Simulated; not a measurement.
**Rb (P6_3/mmc): comparison of functionals at one structure**

How far apart do the functionals lie for Rb (P6_3/mmc) at one structure? Aim: a comparison of functionals at one structure, for Rb (P6_3/mmc), run from a script.

Computed with the Python package of the program. The levels of theory stand in the script.

### 1 Starting point

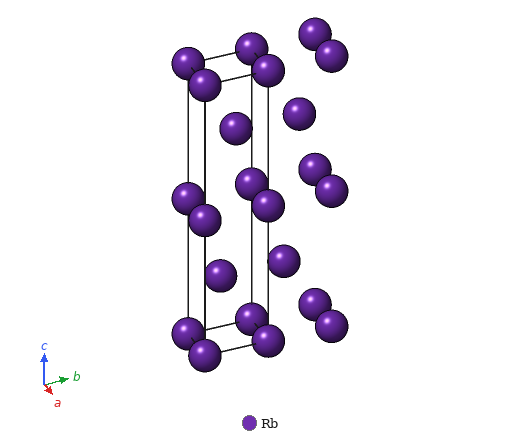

The starting structure, viewed slightly off an axis; rubidium purple. 1×2×1 cells are drawn. Atoms on cell faces are repeated.

The script holds or builds the structure itself.

### 2 Script

Input file rb_xc.py:

```python
'''Functional comparison for Rb (totals differ with the potentials too).'''

import dft as az
import pandas as pd

rb = (
    az.Lattice.of([5.08877978, 0.0, 0.0], [-2.54438989, 4.40701256, 0.0], [0.0, 0.0, 16.88372588])
    .atom('Rb', [0.0, 0.0, 0.0])
    .atom('Rb', [1 / 3, 2 / 3, 0.75])
    .atom('Rb', [0.0, 0.0, 0.5])
    .atom('Rb', [2 / 3, 1 / 3, 0.25])
)

calculation = (
    rb.calculation()
    .basis(550)  # cutoff of the orbital basis
    .kpoints(5, 5, 2)  # the mesh must be finer for metals
    .occupations('cold', width=0.15)  # the run then minimises F = E - TS
    .scf(tolerance=1e-10)
    .forces()  # minus the gradient of the free energy
    .stress()  # GPa
)

rows = []
for value in ['lda', 'blyp', 'pbesol']:
    summary = calculation.functional(value).run(threads=1, pin='off').report
    rows.append((value, summary['free_energy_ev'] / len(summary['lattice']['sites']), summary['n_iterations'], sum(summary['stress_gpa'][i][i] for i in range(3)) / 3, max(abs(f) for row in summary['forces_ev_ang'] for f in row), summary['n_kpoints']))

table = pd.DataFrame(rows, columns=['functional', 'F/atom (eV)', 'iterations', 'P (GPa)', 'max component (eV/A)', 'k-points'])
print(table.round(5).to_string(index=False))
```

### 3 Launch

The run is started by

```
> python rb_xc.py
```

Output:

```text
functional  F/atom (eV)  iterations  P (GPa)  max component (eV/A)  k-points
       lda  -3170.74225           9 -0.49587                   0.0        10
      blyp  -3279.66032          10  0.00525                   0.0        10
    pbesol  -3217.00160           9 -0.23705                   0.0        10
```

Wall time 26 s (1 thread of Arm Neoverse V1, shared host); peak memory 0.67 GiB.

### 4 What each run gave

The 3 runs, in the order started:

```tsv
run	functional	energy (eV/atom)	pressure (GPa)	SCF cycles	CPU time (s)
1	lda	-3170.7423	-0.50	9	7.6
2	blyp	-3279.6603	0.01	10	9
3	pbesol	-3217.0016	-0.24	9	7.8
```

Energies are free energies F = E - TS of the smeared occupations. Totals under unlike functionals or potentials can't be compared directly.

### 5 Results

| quantity | value |
| --- | --- |
| runs compared | 3 |
| pressure at this cell | -0.5 (lda) to 0.0 GPa (blyp) |

In words: From lowest to highest: LDA (-0.5 GPa), PBEsol (-0.2 GPa) and BLYP (0.0 GPa). At a fixed cell a lower pressure usually means a smaller equilibrium volume, so LDA prefers the smallest cell and BLYP the largest. Caveats:
- Forces vanish by symmetry here and test nothing.
- Pressure is positive in compression.
- This isn't the structure that Rb takes at ambient conditions.
- Total energies of different functionals can't be compared; pressures, moments and gaps at this one structure can. Whether this is the phase that is stable at ambient conditions was not tested.
